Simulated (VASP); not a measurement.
# Cd on the Tm site in a supercell of TmSb, part 3 of 5

How easily does Cd on the Tm site form in TmSb? The host is relaxed first, then a supercell is run with and without the defect. The start is a cell from a database of measured crystal structures.

VASP 6.6.1, plane waves and PAW; the level of theory is named at each step.

Still holding for the runs below: The k-mesh is coarse for a metal.

So far. Step 2 (Relaxing the host crystal): The run ended after 3 ionic steps, 0.012 eV below its first step, once forces and stress met EDIFFG = -0.02. Step 3 (The perfect supercell): The host is treated as a metal, as its relaxation found a gap under 0.3 eV or none, and only the neutral defect is run.

The database entry behind the starting cell differs from later determinations by our own check (an axis about 0.4 % long against later determinations), so it need not match the best structure at ambient conditions.

### 4. Reference Cd

This step: PBEsol; plane waves and PAW (Cd) (VASP 6.6.1).

System of this step: Cd. Symmetry: P6_3/mmc, No. 194, hexagonal system. The conventional cell has a = 2.980 Å, b = 2.980 Å, c = 5.620 Å, α = 90.00°, β = 90.00°, γ = 120.00°. Cd has 12 Cd at 2.98 to 3.29 Å nearest.

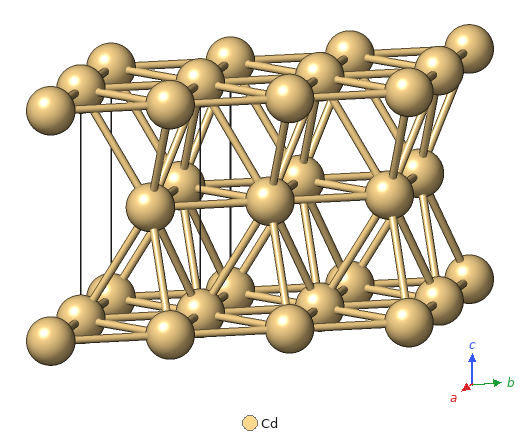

The cell of this step (cadmium orange). 2×3×1 cells are drawn. Some periodic images of atoms are drawn too.

The reference for Cd is its crystal, relaxed at the cutoff of the large cell.

Input file INCAR:

```
SYSTEM = Cd
PREC = Normal
ENCUT = 300
EDIFF = 1E-05
NELM = 120
ISMEAR = 1
SIGMA = 0.1
LREAL = Auto
ALGO = Fast
GGA = PS
NBANDS = 18
LORBIT = 11
LWAVE = .FALSE.
LCHARG = .FALSE.
KPAR = 4
IBRION = 2
NSW = 25
ISIF = 3
EDIFFG = -0.02
POTIM = 0.4
```

Input file POSCAR:

```
Cd
1.0
    2.9800000000      0.0000000000      0.0000000000
   -1.4900000000      2.5807557033      0.0000000000
    0.0000000000      0.0000000000      5.6202800000
Cd
2
Direct
    0.0000000000      0.0000000000      0.0000000000
    0.3333333333      0.6666666667      0.5000000000
```

Input file KPOINTS:

```
Automatic mesh
0
Gamma
10 10 5
0 0 0
```

PAW data sets: Cd (PBE family, release 64).

On the command line:

```
> mpirun -np 4 vasp_std
```

The log of the run:

```text
[banner, memory and clock lines left out]
running    4 mpi-ranks, on    1 nodes
 distrk:  each k-point on    1 cores,    4 groups
 distr:  one band on    1 cores,    1 groups

 POSCAR found type information on POSCAR Cd
 POSCAR found :  1 types and       2 ions
|                                                                             |
|               ----> ADVICE to this user running VASP <----                  |
|                                                                             |
|     You have a (more or less) 'small supercell' and for smaller cells       |
|     it is recommended to use the reciprocal-space projection scheme!        |
|     The real-space optimization is not efficient for small cells and it     |
|     is also less accurate ...                                               |
|     Therefore, set LREAL=.FALSE. in the INCAR file.                         |
|                                                                             |

 [... a notice as in an earlier step ...]

 LDA part: xc-table for (Slater+PW92), standard interpolation
 POSCAR, INCAR and KPOINTS ok, starting setup
 FFT: planning ... GRIDC
 FFT: planning ... GRID_SOFT
 FFT: planning ... GRID
 WAVECAR not read
 entering main loop
       N       E                     dE             d eps       ncg     rms          rms(c)
DAV:   1     0.119238481057E+03    0.11924E+03   -0.10076E+04  1584   0.872E+02
DAV:   2    -0.250216991251E+00   -0.11949E+03   -0.11676E+03  1584   0.275E+02
DAV:   3    -0.258628547777E+01   -0.23361E+01   -0.23324E+01  1756   0.439E+01
DAV:   4    -0.258921437651E+01   -0.29289E-02   -0.29288E-02  1676   0.137E+00
DAV:   5    -0.258922262951E+01   -0.82530E-05   -0.82531E-05  1660   0.742E-02    0.459E+00
RMM:   6    -0.243361192960E+01    0.15561E+00   -0.35281E-01  1512   0.543E+00    0.372E+00
RMM:   7    -0.241849895896E+01    0.15113E-01   -0.28578E-02  1512   0.118E+00    0.192E+00
RMM:   8    -0.241596850164E+01    0.25305E-02   -0.29398E-03  1512   0.713E-01    0.941E-02
RMM:   9    -0.241598637623E+01   -0.17875E-04   -0.14138E-04  1511   0.108E-01    0.273E-02
RMM:  10    -0.241599998220E+01   -0.13606E-04   -0.44440E-05  1508   0.835E-02    0.237E-02
RMM:  11    -0.241599778402E+01    0.21982E-05   -0.84151E-06   871   0.263E-02
   1 F= -.24159978E+01 E0= -.24159733E+01  d E =-.241600E+01
 curvature:   0.00 expect dE= 0.000E+00 dE for cont linesearch  0.000E+00
 trial: gam= 0.00000 g(F)=  0.000E+00 g(S)=  0.811E-02 ort = 0.000E+00 (trialstep = 0.100E+01)
 search vector abs. value=  0.811E-02
 bond charge predicted
       N       E                     dE             d eps       ncg     rms          rms(c)
DAV:   1    -0.255757437764E+01   -0.14157E+00   -0.25202E+00  1574   0.185E+01    0.254E+00
RMM:   2    -0.243095580495E+01    0.12662E+00   -0.30983E-01  1512   0.559E+00    0.763E-01
RMM:   3    -0.242298590929E+01    0.79699E-02   -0.13331E-02  1512   0.891E-01    0.600E-01
RMM:   4    -0.242106034252E+01    0.19256E-02   -0.16965E-03  1512   0.292E-01    0.475E-02
RMM:   5    -0.242106423640E+01   -0.38939E-05   -0.64421E-05  1132   0.556E-02
   2 F= -.24210642E+01 E0= -.24212311E+01  d E =-.506645E-02
[...]
3 F= -.24212627E+01 E0= -.24214702E+01  d E =-.526496E-02
[...]
4 F= -.24212985E+01 E0= -.24215057E+01  d E =-.530072E-02
[...]
5 F= -.24212955E+01 E0= -.24214994E+01  d E =-.529775E-02
[...]
6 F= -.24213006E+01 E0= -.24215064E+01  d E =-.530282E-02
[...]
7 F= -.24217695E+01 E0= -.24218981E+01  d E =-.468942E-03
 trial-energy change:   -0.000469  1 .order   -0.000568   -0.000790   -0.000346
 step:   1.8695(harm=  1.8695)  dis= 0.00000  next Energy=    -2.422003 (dE=-0.703E-03)
 bond charge predicted
       N       E                     dE             d eps       ncg     rms          rms(c)
DAV:   1    -0.242406312609E+01   -0.22956E-02   -0.96823E-02  1552   0.256E+00    0.226E-01
RMM:   2    -0.242257692403E+01    0.14862E-02   -0.65761E-04  1512   0.227E-01    0.128E-01
RMM:   3    -0.242185845335E+01    0.71847E-03   -0.77042E-04  1512   0.201E-01    0.387E-02
RMM:   4    -0.242186002442E+01   -0.15711E-05   -0.18689E-05  1023   0.412E-02
   8 F= -.24218600E+01 E0= -.24218944E+01  d E =-.559416E-03
 curvature:  -1.00 expect dE=-0.161E-04 dE for cont linesearch -0.325E-06
 trial: gam= 0.07452 g(F)=  0.528E-49 g(S)=  0.162E-04 ort =-0.162E-04 (trialstep = 0.122E+01)
 search vector abs. value=  0.182E-04
 reached required accuracy - stopping structural energy minimisation
```

It took 9.6 s on 4 MPI ranks of Intel Xeon Platinum 8259CL at 2.50GHz (Skylake/Cascade Lake), shared host; peak memory 0.48 GiB.

From OUTCAR (step 4):

```text
  LATTYP: Found a hexagonal cell.
 ALAT       =     2.9800000000
 C/A-ratio  =     1.8860000000

 Subroutine GETGRP returns: Found 24 space group operations
 (whereof 12 operations were pure point group operations)

The static configuration has the point symmetry D_3h.
 The point group associated with its full space group is D_6h.

 Found     42 irreducible k-points:

   k-points           NKPTS =     42   k-points in BZ     NKDIM =     42   number of bands    NBANDS=     18

   dimension x,y,z NGX =    14 NGY =   14 NGZ =   24
   dimension x,y,z NGXF=    28 NGYF=   28 NGZF=   48

   ENCUT  =  300.0 eV  22.05 Ry    4.70 a.u.   4.21  4.21  7.94*2*pi/ulx,y,z

   NELECT =      24.0000    total number of electrons

 E-fermi :   2.8487

 k-point     1 :       0.0000    0.0000    0.0000
  band No.  band energies     occupation
    ...
      9      -5.7279      2.00000
     10      -5.4388      2.00000
     11      -5.4388      2.00000
     12      -0.1604      2.00000
     13       0.1170      2.00000
     14      14.0621      0.00000
     15      17.3844      0.00000
     16      17.8128      0.00000
     17      17.8128      0.00000
     18      18.4766      0.00000

 k-point     2 :       0.1000    0.0000    0.0000
  band No.  band energies     occupation
    ...
      9      -5.7621      2.00000
     10      -5.5733      2.00000
     11      -5.4358      2.00000
     12       0.2415      2.00000
     13       0.2592      2.00000
     14      14.3922      0.00000
     15      14.5728      0.00000
     16      16.2109      0.00000
     17      17.0196      0.00000
     18      18.3352      0.00000

  Total       -0.0177923     -0.0177923     -0.0143058      0.0000000      0.0000000      0.0000000
  in kB       -0.6764126     -0.6764126     -0.5438656      0.0000000      0.0000000      0.0000000
  external PRESSURE =      -0.6322302 kB  Pullay stress =       0.0000000 kB

  energy-cutoff  :      300.00
  volume of cell :       42.14
      direct lattice vectors                 reciprocal lattice vectors
     2.970241383 -0.000000000 -0.000000000     0.336672974  0.194378232 -0.000000000
    -1.485120691  2.572304493  0.000000000     0.000000000  0.388756464  0.000000000
     0.000000000 -0.000000000  5.515915072     0.000000000  0.000000000  0.181293582

 POSITION                                       TOTAL-FORCE (eV/Angst)
 -----------------------------------------------------------------------------------
     -0.00000      0.00000      0.00000        -0.000000      0.000000      0.000000
     -0.00000      1.71487      2.75796         0.000000     -0.000000     -0.000000
 -----------------------------------------------------------------------------------
    total drift:                               -0.000002      0.000001     -0.000000

  FREE ENERGIE OF THE ION-ELECTRON SYSTEM (eV)
  ---------------------------------------------------
  free  energy   TOTEN  =        -2.4218600244 eV

  energy  without entropy=       -2.4219630790  energy(sigma->0) =       -2.42189438

 total charge
# of ion       s       p       d       tot
------------------------------------------
    1        0.526   0.322   9.454  10.302
    2        0.526   0.322   9.454  10.302
--------------------------------------------------
tot          1.053   0.643  18.908  20.604

[... 1 part as in an earlier step ...]

[... 7 further parts left out ...]
```

CONTCAR:

```
Cd
   1.00000000000000
     2.9702413829612819   -0.0000000000000000   -0.0000000000000000
    -1.4851206914806410    2.5723044930384433    0.0000000000000000
     0.0000000000000000   -0.0000000000000000    5.5159150724198485
  Cd
     2
Direct
     0.0000000000000000    0.0000000000000000    0.0000000000000000
     0.3333333332999970    0.6666666667000030    0.5000000000000000
```

The run keeps the 24 symmetry operations of its start, so it cannot find a distortion of lower symmetry.

The steps of the relaxation:

```csv
step,energy less that of the first step (eV),largest force (eV/Å),pressure (GPa),volume (Å³)
1,0.0000,0.0000,-1.31,43.22
2,-0.0051,0.0000,-0.26,42.35
3,-0.0053,0.0000,0.23,42.02
4,-0.0053,0.0000,0.18,42.09
5,-0.0053,0.0000,0.10,42.14
6,-0.0053,0.0000,0.11,42.12
7,-0.0058,0.0000,0.02,42.13
8,-0.0059,0.0000,-0.06,42.14
```

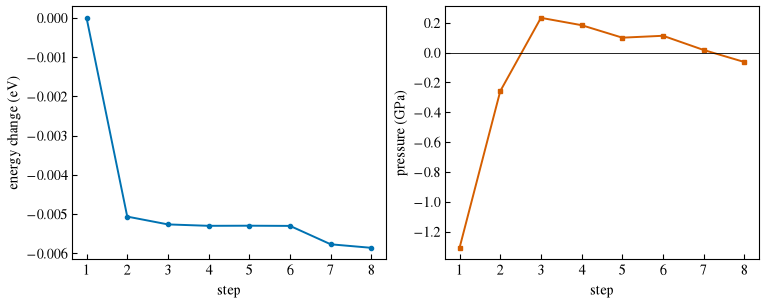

Energy and pressure along the relaxation.

```
conventional cell, symmetrised  before  after  change
                         a (Å)   2.980  2.970  -0.3 %
                         b (Å)   2.980  2.970  -0.3 %
                         c (Å)   5.620  5.516  -1.9 %
              volume (Å³/atom)   21.61  21.07  -2.5 %
```

Final coordinates:

```cif
data_structure
_symmetry_space_group_name_H-M 'P 1'
_symmetry_Int_Tables_number 1
_cell_length_a 2.9702
_cell_length_b 2.9702
_cell_length_c 5.5159
_cell_angle_alpha 90.000
_cell_angle_beta 90.000
_cell_angle_gamma 120.000
_cell_volume 42.14
loop_
_atom_site_label
_atom_site_type_symbol
_atom_site_fract_x
_atom_site_fract_y
_atom_site_fract_z
_atom_site_occupancy
Cd1 Cd 0.00000 0.00000 0.00000 1
Cd2 Cd 0.33333 0.66667 0.50000 1
```

Numbers from this step:

```yaml
electronic_cycles: 42
electrons: 24
free_energy_toten: -2.422 eV
fermi_energy: 2.849 eV
```

The run ended after 8 ionic steps, 0.006 eV below its first step, once forces and stress met EDIFFG = -0.02.

Energy at zero smearing: -2.42189 eV.

### 5. Reference Tm

This step: PBEsol, 4f electrons in the core; plane waves and PAW (Tm_3) (VASP 6.6.1).

System of this step: Tm. It takes space group P6_3/mmc (No. 194, hexagonal). Conventional cell: a = 3.540 Å, b = 3.540 Å, c = 5.558 Å, α = 90.00°, β = 90.00°, γ = 120.00°. Nearest to Tm lie 12 Tm at 3.45 to 3.54 Å.

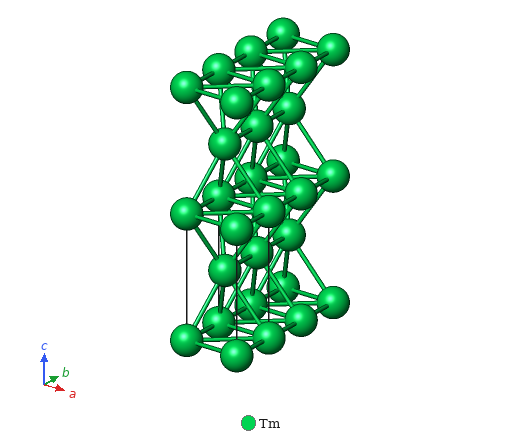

The cell of this step (thulium green). 1×3×2 cells are drawn. Some periodic images of atoms are drawn too.

The reference for Tm is its crystal, relaxed at the cutoff of the large cell.

Changes to INCAR since step 4:

```diff
@@ -1,2 +1,2 @@
-SYSTEM = Cd
+SYSTEM = Tm
 PREC = Normal
@@ -10,3 +10,3 @@
 GGA = PS
-NBANDS = 18
+NBANDS = 15
 LORBIT = 11
```

Input file POSCAR:

```
Tm
1.0
    3.5400000000      0.0000000000      0.0000000000
   -1.7700000000      3.0657299294      0.0000000000
    0.0000000000      0.0000000000      5.5578000000
Tm
2
Direct
    0.0000000000      0.0000000000      0.0000000000
    0.3333333333      0.6666666667      0.5000000000
```

Input file KPOINTS:

```
Automatic mesh
0
Gamma
9 9 5
0 0 0
```

Potentials, in the order of the species: Tm_3 (PBE family, release 64).

On the command line:

```
> mpirun -np 4 vasp_std
```

The log of the run:

```text
[banner, memory and clock lines left out]
running    4 mpi-ranks, on    1 nodes
 distrk:  each k-point on    1 cores,    4 groups
 distr:  one band on    1 cores,    1 groups

 POSCAR found type information on POSCAR Tm
 POSCAR found :  1 types and       2 ions
 [... a notice as in an earlier step ...]

 [... a notice as in an earlier step ...]

 LDA part: xc-table for (Slater+PW92), standard interpolation
 POSCAR, INCAR and KPOINTS ok, starting setup
 FFT: planning ... GRIDC
 FFT: planning ... GRID_SOFT
 FFT: planning ... GRID
 WAVECAR not read
 entering main loop
       N       E                     dE             d eps       ncg     rms          rms(c)
DAV:   1     0.433943918629E+02    0.43394E+02   -0.63419E+03  1176   0.772E+02
DAV:   2    -0.704758768394E+01   -0.50442E+02   -0.49123E+02  1136   0.273E+02
DAV:   3    -0.973211944073E+01   -0.26845E+01   -0.24988E+01  1779   0.421E+01
DAV:   4    -0.977162104459E+01   -0.39502E-01   -0.39417E-01  1553   0.491E+00
DAV:   5    -0.977288691161E+01   -0.12659E-02   -0.12656E-02  1685   0.727E-01    0.236E+01
RMM:   6    -0.976287716613E+01    0.10010E-01   -0.22606E-02  1103   0.165E+00    0.140E+01
RMM:   7    -0.977366604464E+01   -0.10789E-01   -0.10438E-01  1233   0.249E+00    0.393E-01
RMM:   8    -0.977351577838E+01    0.15027E-03   -0.78399E-03  1370   0.783E-01    0.133E-01
RMM:   9    -0.977331821567E+01    0.19756E-03   -0.10324E-03  1308   0.306E-01    0.297E-02
RMM:  10    -0.977332795895E+01   -0.97433E-05   -0.28574E-04  1307   0.149E-01    0.122E-02
RMM:  11    -0.977332933333E+01   -0.13744E-05   -0.26912E-05   868   0.510E-02
   1 F= -.97733293E+01 E0= -.97734155E+01  d E =-.977333E+01
 curvature:   0.00 expect dE= 0.000E+00 dE for cont linesearch  0.000E+00
 trial: gam= 0.00000 g(F)=  0.311E-46 g(S)=  0.398E-01 ort = 0.000E+00 (trialstep = 0.100E+01)
 search vector abs. value=  0.398E-01
 bond charge predicted
       N       E                     dE             d eps       ncg     rms          rms(c)
DAV:   1    -0.992899009450E+01   -0.15566E+00   -0.27904E+00  1132   0.175E+01    0.245E+00
RMM:   2    -0.983230349287E+01    0.96687E-01   -0.18876E-01  1113   0.511E+00    0.116E+00
RMM:   3    -0.978964748450E+01    0.42656E-01   -0.17369E-01  1205   0.369E+00    0.411E-01
RMM:   4    -0.979357985201E+01   -0.39324E-02   -0.40582E-02  1351   0.172E+00    0.107E-01
RMM:   5    -0.979425286626E+01   -0.67301E-03   -0.55019E-03  1370   0.542E-01    0.483E-02
RMM:   6    -0.979438190131E+01   -0.12904E-03   -0.88591E-04  1343   0.270E-01    0.199E-02
RMM:   7    -0.979439705339E+01   -0.15152E-04   -0.15961E-04  1044   0.920E-02    0.854E-03
RMM:   8    -0.979439831243E+01   -0.12590E-05   -0.23840E-05   834   0.524E-02
   2 F= -.97943983E+01 E0= -.97948096E+01  d E =-.210690E-01
[...]
3 F= -.97944174E+01 E0= -.97948299E+01  d E =-.210881E-01
 curvature:  -0.51 expect dE=-0.465E-04 dE for cont linesearch -0.117E-05
 ZBRENT: accuracy reached
 trial: gam=-0.00531 g(F)=  0.122E-45 g(S)=  0.911E-04 ort = 0.303E-03 (trialstep = 0.101E+01)
 search vector abs. value=  0.890E-04
 bond charge predicted
       N       E                     dE             d eps       ncg     rms          rms(c)
DAV:   1    -0.979459369641E+01   -0.18038E-03   -0.47723E-03  1423   0.484E-01    0.559E-02
RMM:   2    -0.979451697962E+01    0.76717E-04   -0.14313E-04  1215   0.155E-01    0.298E-02
RMM:   3    -0.979448069617E+01    0.36283E-04   -0.70959E-05  1136   0.692E-02    0.126E-02
RMM:   4    -0.979448122447E+01   -0.52830E-06   -0.12905E-05   737   0.396E-02
   4 F= -.97944812E+01 E0= -.97948566E+01  d E =-.638367E-04
 trial-energy change:   -0.000064  1 .order   -0.000064   -0.000090   -0.000038
 step:   1.7397(harm=  1.7397)  dis= 0.00000  next Energy=    -9.794495 (dE=-0.778E-04)
 reached required accuracy - stopping structural energy minimisation
```

The job ended after 6.8 s (4 MPI ranks; peak memory 0.5 GiB; 25 s of CPU time).

OUTCAR, selected parts (step 5):

```text
   k-points           NKPTS =     36   k-points in BZ     NKDIM =     36   number of bands    NBANDS=     15

   ENCUT  =  300.0 eV  22.05 Ry    4.70 a.u.   5.00  5.00  7.85*2*pi/ulx,y,z

   NELECT =      18.0000    total number of electrons

 E-fermi :   2.9694

 k-point     1 :       0.0000    0.0000    0.0000
  band No.  band energies     occupation
    ...
      4     -21.9056      2.00000
      5     -21.9056      2.00000
      6     -21.8611      2.00000
      7      -2.8146      2.00000
      8       0.5899      2.00000
      9       4.1098     -0.00000
     10       5.0406      0.00000
     11       5.0406      0.00000
     12       5.4991      0.00000
     13       5.8168      0.00000
    ...

  Total        0.0104359      0.0104359     -0.0254787      0.0000000      0.0000000      0.0000000
  in kB        0.2910561      0.2910561     -0.7105977      0.0000000      0.0000000      0.0000000
  external PRESSURE =      -0.0428285 kB  Pullay stress =       0.0000000 kB

 POSITION                                       TOTAL-FORCE (eV/Angst)
 -----------------------------------------------------------------------------------
      0.00000     -0.00000      5.44146         0.000000      0.000000     -0.000000
     -0.00000      2.01581      2.72073        -0.000000     -0.000000      0.000000
 -----------------------------------------------------------------------------------
    total drift:                               -0.000000      0.000000     -0.000000

  FREE ENERGIE OF THE ION-ELECTRON SYSTEM (eV)
  ---------------------------------------------------
  free  energy   TOTEN  =        -9.7944812245 eV

  energy  without entropy=       -9.7956072686  energy(sigma->0) =       -9.79485657

[... 3 parts as in an earlier step ...]

[... 13 further parts left out ...]
```

CONTCAR:

```
Tm
   1.00000000000000
     3.4914791826631526    0.0000000000000000    0.0000000000000000
    -1.7457395913315763    3.0237096689737792   -0.0000000000000000
     0.0000000000000000   -0.0000000000000000    5.4414552301099519
  Tm
     2
Direct
     0.0000000000000000    0.0000000000000000    1.0000000000000000
     0.3333333332999970    0.6666666667000030    0.5000000000000000
```

Relaxation path:

```
step  energy less that of the first step (eV)  largest force (eV/Å)  pressure (GPa)  volume (Å³)
   1                                   0.0000                0.0000           -2.17        60.32
   2                                  -0.0211                0.0000           -0.05        57.50
   3                                  -0.0211                0.0000            0.00        57.43
   4                                  -0.0212                0.0000            0.00        57.45
```

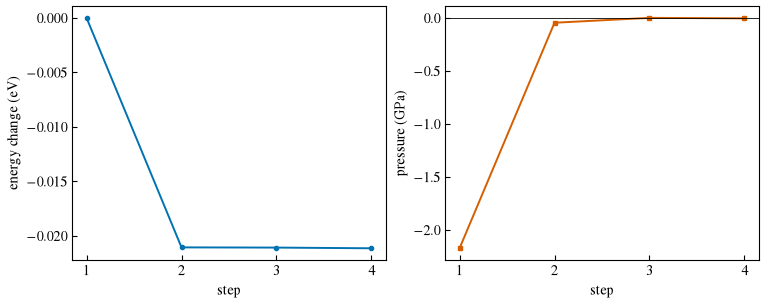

Energy and pressure along the relaxation.

| conventional cell, symmetrised | before | after | change |
| --- | --- | --- | --- |
| a (Å) | 3.540 | 3.491 | -1.4 % |
| b (Å) | 3.540 | 3.491 | -1.4 % |
| c (Å) | 5.558 | 5.441 | -2.1 % |
| volume (Å³/atom) | 30.16 | 28.72 | -4.8 % |

The relaxed structure:

```xyz
2
Lattice="3.4915 0.0000 0.0000 -1.7457 3.0237 0.0000 0.0000 0.0000 5.4415" Properties=species:S:1:pos:R:3 pbc="T T T"
Tm    0.0000    0.0000    0.0000
Tm    0.0000    2.0158    2.7207
```

Numbers from this step:

```
electronic cycles       : 27
electrons               : 18
free energy (TOTEN)     : -9.794 eV
energy at zero smearing : -9.795 eV
Fermi energy            : 2.969 eV
```

The run ended after 4 ionic steps, 0.021 eV below its first step, once forces and stress met EDIFFG = -0.02.

Energy at zero smearing: -9.79486 eV.

(Part 3 of 5 ends here.)

[Lines on the potential files, build, host, timing and source positions are cut from VASP's logs without a mark.]

[Logs are printed without paths, hosts, clocks, repeated set-up lines and the standing remarks that a program may print on its own settings, such as how far it seeks lower states.]

[Hosts, paths, dates, database ids (printed as entryN), source tags and the programs' standing remarks are cut or masked in the printed files.]

[Runs that stopped without an error message from VASP are left out.]

[In band tables of VASP the shares of atoms and orbitals are scaled to a sum of 1 inside the atoms' spheres.]
